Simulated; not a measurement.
# LiVSe₂: which moments are parallel?

LiVSe₂ in the trigonal space group P3̄m1. Collinear spins, LDA+U. Arrows show the moments; their direction in space is only a way to draw them. Other atoms are drawn small. Thin lines mark a cell that repeats in the calculation.

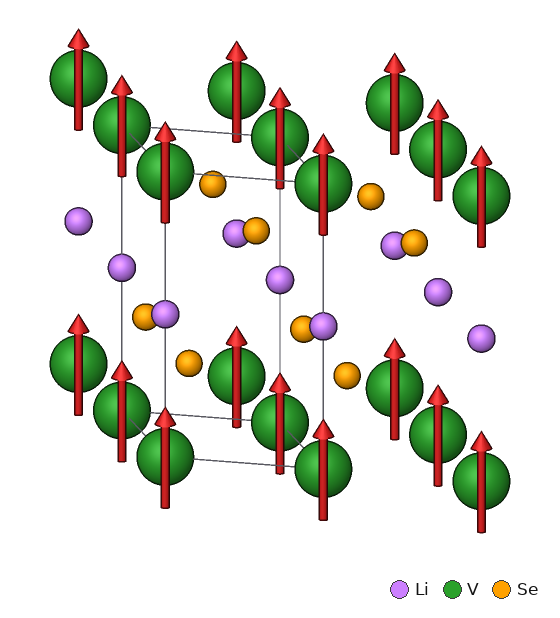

The V atoms carry 1.87 μB each, as the program attributes them to the atoms. The cell that ran holds one such atom, so the moments of all V atoms are parallel by construction. One run doesn't tell whether another order has a lower energy.

Measured cost: 44 s on 2 threads of Arm Neoverse V1, shared host (SCF, LDA+U, spin-polarised, LiVSe2, 4 atoms, k-mesh 10×10×6, cutoff 420 eV).
